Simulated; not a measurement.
**Ta$_{2}$Si: geometry relaxation**

The run: geometry relaxation of Ta$_{2}$Si (I4/mcm, 12 atoms in the cell). Method and program: DFT PBEsol, scalar-relativistic, plane waves, PAW, no spin polarisation.

The structure derives from a Materials Project entry. It belongs to a series of runs on one base structure; here: 8 of 8 Hf sites taken by Ta, cell and atoms relaxed.

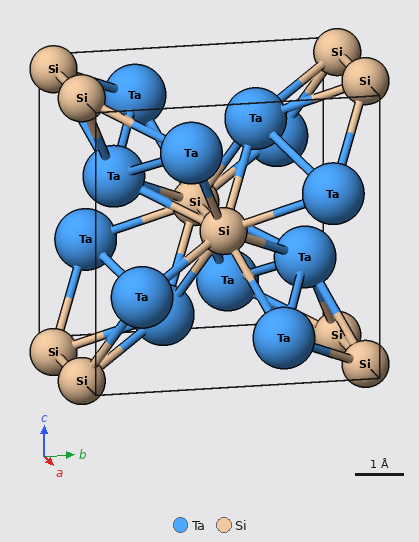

The input geometry (ball-and-stick view of the cell of the calculation, seen slightly off an axis). An atom can appear more than once, as a periodic image. Near neighbours in the periodic cell (some may lie outside the picture): Ta has 4 Si at 2.62 Å and 3 Ta at 2.83 to 2.94 Å; Si has 2 Si at 2.52 Å and 8 Ta at 2.62 Å.

**The input**
```yaml
crystal:
  lattice:
    - [0.0, 0.0, -5.0390879274]
    - [6.137176176, 0.0, 0.0]
    - [0.0, -6.137176176, 0.0]
  atoms:
    - { symbol: Ta, position: [1.0, 0.6630725642, 0.1630725642] }
    - { symbol: Ta, position: [0.5, 0.1630725642, 0.6630725642] }
    - { symbol: Ta, position: [0.0, 0.8369274358, 0.6630725642] }
    - { symbol: Ta, position: [0.5, 0.3369274358, 0.1630725642] }
    - { symbol: Ta, position: [0.5, 0.8369274358, 0.3369274358] }
    - { symbol: Ta, position: [0.0, 0.3369274358, 0.8369274358] }
    - { symbol: Ta, position: [0.5, 0.6630725642, 0.8369274358] }
    - { symbol: Ta, position: [1.0, 0.1630725642, 0.3369274358] }
    - { symbol: Si, position: [0.25, 0.0, 0.0] }
    - { symbol: Si, position: [0.75, 0.5, 0.5] }
    - { symbol: Si, position: [0.75, 0.0, 0.0] }
    - { symbol: Si, position: [0.25, 0.5, 0.5] }
basis:
  ecutwfc: 420
kpoints:
  mp_grid: { grid: [8, 6, 6] }
hamiltonian:
  xc: pbesol
scf:
  occupations: { method: gaussian, width: 0.1 }
output:
  forces: true
  stress: true
  eigenvalues: true
relax:
  adjacent_minimum: "off"
  f_tol: 0.015
  max_steps: 60
  cell: { stress_tol: 0.15 }
```

Run on 2 threads of Arm Neoverse V2, 24 GiB of memory available, shared host.

Launch command:
```bash
dft run input.yaml --threads 2 --pin off --max-ram 5120MiB --backend cpu --events-out ev --progress --plain --runs-dir out
```

**Log**
```
Engine: dft, aarch64-unknown-linux-gnu
Pseudopotentials: kind: paw
Pseudopotential: Ta, paw, valence charge 13, recommended cutoff 420 eV (normal), Ta.paw
Pseudopotential: Si, paw, valence charge 4, recommended cutoff 420 eV (normal), Si.paw
Functional definition: PBEsol
  exchange = pbesol_x
  correlation = pbesol_c
Crystal: 12 atoms, lattice volume = 189.797 Å³
Basis set: ecut = 420 eV, 3725 PW (Γ), exchange–correlation on 72×90×90 points (8 copies of the dense FFT grid, shifted against one another)
Bands: 72, of which v1, the nominal top of the filled ones, is band 60 counted from 1 (59 counted from 0)
Symmetry: 32 space group operations
Space group: I4/mcm (ITA 140), of the structure as read, at distance tolerance 5.7e-5 Å
k-points: 50 of 288
Non-local potential: Ta, projectors of the file, l = 0: 3, l = 1: 2, l = 2: 2, l = 3: 1
Non-local potential: Si, projectors of the file, l = 0: 2, l = 1: 2, l = 2: 2
PAW form: soft (Blöchl's): semilocal exchange-correlation on the pseudo side does not see the compensation charge
PAW frozen core: Ta, regenerated for the run's functional, and the local potential with it (the file was generated under x = pbe(κ = 0.804, μ = 0.2195149727645171), c = pbe(β = 0.06672455060314922))
PAW frozen core: Si, regenerated for the run's functional, and the local potential with it (the file was generated under x = pbe(κ = 0.804, μ = 0.2195149727645171), c = pbe(β = 0.06672455060314922))
PAW one-centre angular grid: Ta, 590 points (default); XC on 64 Gauss nodes
PAW one-centre angular grid: Si, 110 points (default); XC on 64 Gauss nodes
Initial density: superposition of atomic densities (neutral atoms: chi_scale 0, normalization atom), corrected by the library's trained network
Initial wavefunctions: pseudopotential atomic-orbital guess
Functional: x = pbesol(κ = 0.804, μ = 0.12345679012345678), c = pbesol(β = 0.046)
SCF iter   1: F=—  HF=-80945.252618 eV  |F-HF|=—  |Δ(HF+E_count)|=         —  Δρ=3.39e-3  dr2=1.45e-2  ethr=1.77e-3  ⟨swp⟩=6.3  Hψ=14736  notcnv=0
preconditioner: auto → Kerker (q_TF=auto, 2.528 Å⁻¹)  [metal: Δε(μ)=0.021 eV  Ē_g=5.483 eV  σ=0.100 eV  W_gap=0.12  n_scr=48 (ndim 8)  ℏωp=20.2 eV  f_vac=0.000  D(μ)=7.52/eV (n_scr^D=64)]
SCF iter   2: F=—  HF=-80945.249959 eV  |F-HF|=—  |Δ(HF+E_count)|=   2.66e-3  Δρ=2.03e-3  dr2=4.99e-3  ethr=1.21e-5  ⟨swp⟩=2.0  Hψ=6751  notcnv=0
SCF iter   3: F=—  HF=-80945.249363 eV  |F-HF|=—  |Δ(HF+E_count)|=   5.96e-4  Δρ=2.45e-4  dr2=1.59e-4  ethr=4.16e-6  ⟨swp⟩=2.0  Hψ=4752  notcnv=0
SCF iter   4: F=—  HF=-80945.249323 eV  |F-HF|=—  |Δ(HF+E_count)|=   3.98e-5  Δρ=9.10e-5  dr2=1.86e-5  ethr=1.33e-7  ⟨swp⟩=2.0  Hψ=4725  notcnv=0
SCF iter   5: F=—  HF=-80945.249263 eV  |F-HF|=—  |Δ(HF+E_count)|=   6.06e-5  Δρ=1.02e-5  dr2=1.96e-7  ethr=1.55e-8  ⟨swp⟩=2.0  Hψ=4794  notcnv=0
SCF iter   6: F=-80945.249263 eV  HF=-80945.249263 eV  |F-HF|=1.83e-9  |Δ(HF+E_count)|=   1.98e-8  Δρ=1.76e-6  dr2=4.74e-9  ethr=8.33e-11  ⟨swp⟩=10.2  Hψ=14173  notcnv=0
SCF 1 converged in 6 iterations: F = -80945.249263 eV  dr2 = 4.74e-9
  greatest PAW one-centre occupation: 1.000 electrons in one spin orbital (limit 2), on the Ta atom at site 7 (counted from 0), in its partial waves of l = 0
relax step   1: F+E_penalty+E_count = -80945.24926264 eV  Δ(F+E_penalty+E_count) = +0.000e0 eV  max|allowed force component| = 3.097e-3 eV/Å  Δτ_max = 0.0000 Å  P = -0.017 GPa  Ω = 189.797 Å³  (6 SCF iters, dr2 threshold 1.00e-7 eV, accepted)
Initial density: handed on by an earlier stage of this run
Initial wavefunctions: pseudopotential atomic-orbital guess (no wavefunctions were taken with the density)
iter 1 solved again at ethr=2.34e-7 eV; its pass at ethr=3.10e-3 eV (dr2=2.81e-4 eV) is discarded
SCF iter   1: F=—  HF=-80945.249314 eV  |F-HF|=—  |Δ(HF+E_count)|=         —  Δρ=1.85e-6  dr2=4.31e-9  ethr=2.34e-7  ⟨swp⟩=3.3  Hψ=23576  notcnv=0
eigensolver tolerance schedule: the retry pair's looser diagonalisation over-reported the residual by 65108.05 of it (diagonalisation noise at an unbounded share of the residual, at the tolerance the schedule requests for it); recorded, not acted on — ethr = c·dr2/N_el stays at c = 1.0e-1
preconditioner: auto → Kerker (q_TF=auto, 2.528 Å⁻¹)  [metal: Δε(μ)=0.014 eV  Ē_g=5.484 eV  σ=0.100 eV  W_gap=0.08  n_scr=48 (ndim 8)  ℏωp=20.2 eV  f_vac=0.000  D(μ)=7.55/eV (n_scr^D=64)]
SCF iter   2: F=—  HF=-80945.249263 eV  |F-HF|=—  |Δ(HF+E_count)|=   5.12e-5  Δρ=1.19e-6  dr2=2.62e-9  ethr=3.59e-12  ⟨swp⟩=4.0  Hψ=10859  notcnv=0
SCF iter   3: F=-80945.249263 eV  HF=-80945.249263 eV  |F-HF|=1.46e-10  |Δ(HF+E_count)|=  6.26e-10  Δρ=5.13e-7  dr2=4.66e-10  ethr=1.00e-12  ⟨swp⟩=5.9  Hψ=13837  notcnv=0
SCF 2 converged in 3 iterations: F = -80945.249263 eV  dr2 = 4.66e-10
relax step   2: F+E_penalty+E_count = -80945.24926264 eV  Δ(F+E_penalty+E_count) = -6.257e-10 eV  max|allowed force component| = 3.101e-3 eV/Å  Δτ_max = 0.0000 Å  P = -0.017 GPa  Ω = 189.797 Å³  stress off target by 8.42e-2 GPa  SCF on the basis re-selected at this cell (its energy is not comparable with the rows above)  (3 SCF iters)
basis re-selected at this cell: Δ(F+E_penalty+E_count) = -6.257e-10 eV, ΔP = -0.000 GPa vs the last step (what re-selecting the basis moved, of the pressure what is left beyond the Pulay correction that the steps carried, after the strain that the cell walked since its last selection, with what the two solves' SCF thresholds leave and, on support functions, any second-order correction that the steps lacked; it is no measure of the basis error at this ecutwfc). This SCF's stress stands 8.42e-2 GPa from its target on what of the cell is left free (relax.cell.stress_tol is 1.50e-1 GPa) and its largest allowed force component is 3.10e-3 eV/Å (relax.f_tol is 1.50e-2 eV/Å): within both
SCF converged after 3 iterations
Free energy (F): -80945.249263 eV
Harris-Foulkes:  -80945.249263 eV  (|F-HF|=1.46e-10)
Internal energy: -80945.211535 eV  (E = F + TS)
E sigma→0 (E₀):  -80945.230399 eV
Entropy (-TS):   -0.037727 eV (-3.144 meV/atom)
Fermi energy:    17.693878 eV
--- Per-component energies (eV) ---
  E_band       = -816.748267
  E_kinetic    = 3111.698382
  E_local      = -4932.702711  (includes V_loc(G=0)·N_el)
  E_nonlocal   = 239.915267
  E_hartree    = 1766.193895
  E_xc         = -1967.389336
  E_vxc        = -1834.305778  (∫ρ·V_xc dr)
  E_paw        = -68177.451541  (= ΣΔE_a)
  E_vpaw       = -933.742948  (= ΣTr[D̂ρ^β])
  E_aug_tail   = 0.001069  (compensation charges beyond the density's cutoff)
  E_ewald      = -10987.311975
  E_core_change = 1.835414  (= ΣΔE_core)
  E_smearing   = -0.037727  (= −TS)
  E_closure    = 0.000000  (closes the sum)
  Σ components = -80945.249263   (vs F -80945.249263, Δ=0.00e0)
--- Forces (eV/Å), atoms counted from 1 ---
  atom   1  Ta    -0.00310089     0.00310089    -0.00000000
  atom   2  Ta    -0.00310089     0.00310089     0.00000000
  atom   3  Ta     0.00310089     0.00310089     0.00000000
  atom   4  Ta     0.00310089     0.00310089    -0.00000000
  atom   5  Ta     0.00310089    -0.00310089    -0.00000000
  atom   6  Ta     0.00310089    -0.00310089     0.00000000
  atom   7  Ta    -0.00310089    -0.00310089     0.00000000
  atom   8  Ta    -0.00310089    -0.00310089    -0.00000000
  atom   9  Si    -0.00000000     0.00000000     0.00000000
  atom  10  Si    -0.00000000     0.00000000     0.00000000
  atom  11  Si    -0.00000000     0.00000000     0.00000000
  atom  12  Si    -0.00000000     0.00000000     0.00000000
  max |Σ_I F_I| component: 3.47e-17 eV/Å
--- Stress (GPa, compression-positive) ---
       -0.068296       0.000000       0.000000
        0.000000      -0.068296      -0.000000
       -0.000000      -0.000000       0.084229
  P = ⅓ Tr σ = -0.0175 GPa (-0.175 kbar)
--- Band table (eV; the first three rows and the last of 50) ---
  k-point 0: bands = ["-50.0139", "-49.9729", "-49.9653", "-49.9653", "-49.9578", "-49.9556", "-49.9285", "-49.9285", "-16.9068", "-16.8545", "-16.7461", "-16.7385", "-16.7381", "-16.7381", "-16.6825", "-16.6825", "-16.6565", "-16.6432", "-16.6432", "-16.6371", "-16.5530", "-16.5202", "-16.4784", "-16.4279", "-16.4036", "-16.2548", "-16.2548", "-16.2247", "-16.2247", "-16.1440", "-16.1177", "-16.1177", "5.6007", "7.7096", "10.1948", "10.4661", "11.3395", "11.3395", "11.9478", "12.7195", "12.9006", "13.4033", "13.4033", "14.0246", "14.0246", "14.4076", "15.1454", "15.1454", "15.1585", "15.1585", "15.1748", "15.4143", "15.6786", "16.2216", "16.6319", "16.6539", "16.6902", "16.6902", "17.4677", "17.8971", "17.9013", "17.9150", "18.4098", "18.4098", "18.6136", "19.0367", "19.0367", "19.2957", "19.2957", "19.4049", "20.4052", "21.1875"]
  k-point 1: bands = ["-50.0118", "-49.9738", "-49.9728", "-49.9672", "-49.9524", "-49.9506", "-49.9299", "-49.9293", "-16.8956", "-16.8465", "-16.7656", "-16.7626", "-16.7491", "-16.7056", "-16.6944", "-16.6752", "-16.6601", "-16.6406", "-16.6255", "-16.6119", "-16.5637", "-16.5280", "-16.4883", "-16.4426", "-16.3836", "-16.2533", "-16.2428", "-16.2329", "-16.2173", "-16.1481", "-16.1325", "-16.1247", "5.7197", "7.5349", "10.2736", "10.5690", "11.3662", "11.4827", "11.7372", "12.3992", "12.4056", "13.5474", "14.0234", "14.0903", "14.2406", "14.5176", "14.8393", "15.0587", "15.1037", "15.1851", "15.2681", "15.4121", "15.7104", "16.0082", "16.1369", "16.2918", "16.7373", "17.2517", "17.5470", "17.6293", "17.8873", "17.9614", "18.5067", "18.5270", "18.7084", "18.9103", "18.9268", "19.6541", "19.7266", "19.8262", "20.1873", "20.3687"]
  k-point 2: bands = ["-50.0058", "-49.9855", "-49.9725", "-49.9699", "-49.9462", "-49.9424", "-49.9338", "-49.9318", "-16.8635", "-16.8358", "-16.7996", "-16.7630", "-16.7576", "-16.7357", "-16.6985", "-16.6545", "-16.6436", "-16.6295", "-16.5939", "-16.5908", "-16.5630", "-16.5347", "-16.5168", "-16.4865", "-16.3399", "-16.2567", "-16.2433", "-16.2122", "-16.1991", "-16.1707", "-16.1599", "-16.1449", "6.0564", "7.0925", "10.5027", "10.8603", "11.3020", "11.4476", "11.8464", "11.9078", "11.9190", "13.2812", "14.2756", "14.6518", "14.6546", "14.7498", "14.7842", "14.8320", "15.0876", "15.3759", "15.4023", "15.4030", "15.5364", "15.5828", "15.6885", "15.8973", "16.9837", "17.0972", "17.5035", "17.9085", "17.9344", "17.9608", "18.1317", "18.3347", "18.6279", "18.8931", "19.8210", "19.9038", "20.1547", "20.3139", "20.4481", "20.5129"]
  k-point 49: bands = ["-49.9750", "-49.9750", "-49.9750", "-49.9750", "-49.9470", "-49.9470", "-49.9470", "-49.9470", "-16.7683", "-16.7683", "-16.7683", "-16.7683", "-16.7553", "-16.7553", "-16.7553", "-16.7553", "-16.6157", "-16.6157", "-16.6157", "-16.6157", "-16.4535", "-16.4535", "-16.4535", "-16.4535", "-16.3757", "-16.3757", "-16.3757", "-16.3757", "-16.1318", "-16.1318", "-16.1318", "-16.1318", "7.9048", "7.9048", "7.9048", "7.9048", "11.9382", "11.9382", "11.9382", "11.9382", "14.1376", "14.1376", "14.1376", "14.1376", "14.8855", "14.8855", "14.8855", "14.8855", "15.5269", "15.5269", "15.5269", "15.5269", "15.7550", "15.7550", "15.7550", "15.7550", "16.6009", "16.6009", "16.6009", "16.6009", "18.4827", "18.4827", "18.4827", "18.4827", "19.5198", "19.5198", "19.5198", "19.5198", "20.5990", "20.5990", "20.5990", "20.5990"]
--- Relaxed structure (1 steps of the walk, 1 accepted, 1 SCFs on fresh bases) ---
  F+E_penalty+E_count = -80945.24926264 eV   max|allowed force component| = 3.101e-3 eV/Å   (the final SCF, on the basis selected at the relaxed cell)
  cell:  # Å, volume = 189.7969 Å³
    - [0.0, 0.0, -5.0390879274]
    - [6.137176176, 0.0, 0.0]
    - [0.0, -6.137176176, 0.0]
  atoms:
    - { symbol: Ta, position: [0.9999999999999999, 0.6630725642, 0.1630725642] }
    - { symbol: Ta, position: [0.49999999999999994, 0.1630725642, 0.6630725642] }
    - { symbol: Ta, position: [0.0, 0.8369274358, 0.6630725642] }
    - { symbol: Ta, position: [0.49999999999999994, 0.3369274358, 0.1630725642] }
    - { symbol: Ta, position: [0.49999999999999994, 0.8369274358, 0.3369274358] }
    - { symbol: Ta, position: [0.0, 0.3369274358, 0.8369274358] }
    - { symbol: Ta, position: [0.49999999999999994, 0.6630725642, 0.8369274358] }
    - { symbol: Ta, position: [0.9999999999999999, 0.1630725642, 0.3369274358] }
    - { symbol: Si, position: [0.24999999999999997, 0.0, 0.0] }
    - { symbol: Si, position: [0.7499999999999999, 0.5, 0.5] }
    - { symbol: Si, position: [0.7499999999999999, 0.0, 0.0] }
    - { symbol: Si, position: [0.24999999999999997, 0.5, 0.5] }
```

**Trajectory as extended XYZ (Å, eV, eV/Å), 2 frames, from step=1 to step=2**
```
12
Lattice="0.0000 0.0000 -5.0391 6.1372 0.0000 0.0000 0.0000 -6.1372 0.0000" Properties=species:S:1:pos:R:3:forces:R:3 step=1 energy=-80945.24926 pressure_GPa=-0.02
Ta    4.0694   -1.0008   -5.0391   -0.0031   0.0031   0.0000
Ta    1.0008   -4.0694   -2.5195   -0.0031   0.0031   0.0000
Ta    5.1364   -4.0694    0.0000    0.0031   0.0031   0.0000
Ta    2.0678   -1.0008   -2.5195    0.0031   0.0031   0.0000
Ta    5.1364   -2.0678   -2.5195    0.0031  -0.0031   0.0000
Ta    2.0678   -5.1364    0.0000    0.0031  -0.0031   0.0000
Ta    4.0694   -5.1364   -2.5195   -0.0031  -0.0031   0.0000
Ta    1.0008   -2.0678   -5.0391   -0.0031  -0.0031   0.0000
Si    0.0000    0.0000   -1.2598    0.0000   0.0000   0.0000
Si    3.0686   -3.0686   -3.7793    0.0000   0.0000   0.0000
Si    0.0000    0.0000   -3.7793    0.0000   0.0000   0.0000
Si    3.0686   -3.0686   -1.2598    0.0000   0.0000   0.0000
12
Lattice="0.0000 0.0000 -5.0391 6.1372 0.0000 0.0000 0.0000 -6.1372 0.0000" Properties=species:S:1:pos:R:3:forces:R:3 step=2 energy=-80945.24926 pressure_GPa=-0.02
Ta    4.0694   -1.0008   -5.0391   -0.0031   0.0031   0.0000
Ta    1.0008   -4.0694   -2.5195   -0.0031   0.0031   0.0000
Ta    5.1364   -4.0694    0.0000    0.0031   0.0031   0.0000
Ta    2.0678   -1.0008   -2.5195    0.0031   0.0031   0.0000
Ta    5.1364   -2.0678   -2.5195    0.0031  -0.0031   0.0000
Ta    2.0678   -5.1364    0.0000    0.0031  -0.0031   0.0000
Ta    4.0694   -5.1364   -2.5195   -0.0031  -0.0031   0.0000
Ta    1.0008   -2.0678   -5.0391   -0.0031  -0.0031   0.0000
Si    0.0000    0.0000   -1.2598    0.0000   0.0000   0.0000
Si    3.0686   -3.0686   -3.7793    0.0000   0.0000   0.0000
Si    0.0000    0.0000   -3.7793    0.0000   0.0000   0.0000
Si    3.0686   -3.0686   -1.2598    0.0000   0.0000   0.0000
```

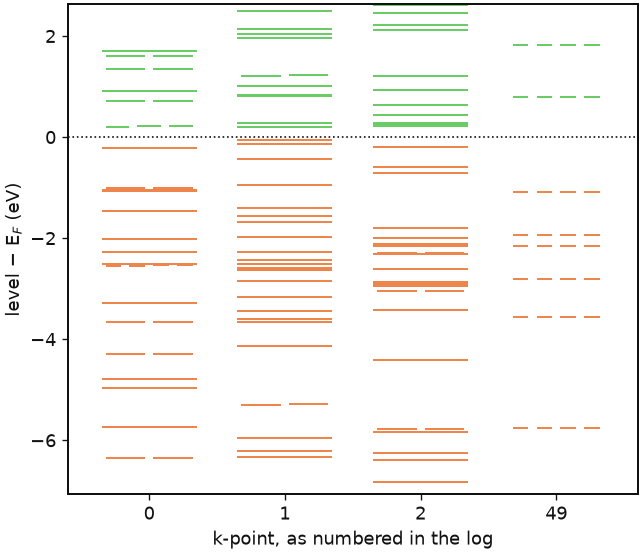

Kohn–Sham levels near the Fermi level (dotted) at the few k-points that the log prints; levels within 0.02 eV of each other stand side by side. The system is metallic on the full mesh.

**Summary**

| quantity | value |
| --- | --- |
| outcome | converged |
| space group (tolerance 0.01 Å) | I4/mcm (140) |
| electrons treated | 120 |
| free energy | −80945.2493 eV |
| Fermi energy | 17.694 eV |
| gap on the k-point mesh | none (metallic) |
| pressure | −0.02 GPa |
| final volume | 189.80 Å³ |
| largest force (length of the vector) at the end | 0.004 eV/Å |
| final cell | a = 5.039 Å, b = 6.137 Å, c = 6.137 Å, α = 90.00°, β = 90.00°, γ = 90.00° |
| wall time | 41 s (CPU time 82 s) |
| peak memory | 0.81 GiB |

**Remarks**

Spin–orbit coupling is left out, which matters for Ta.
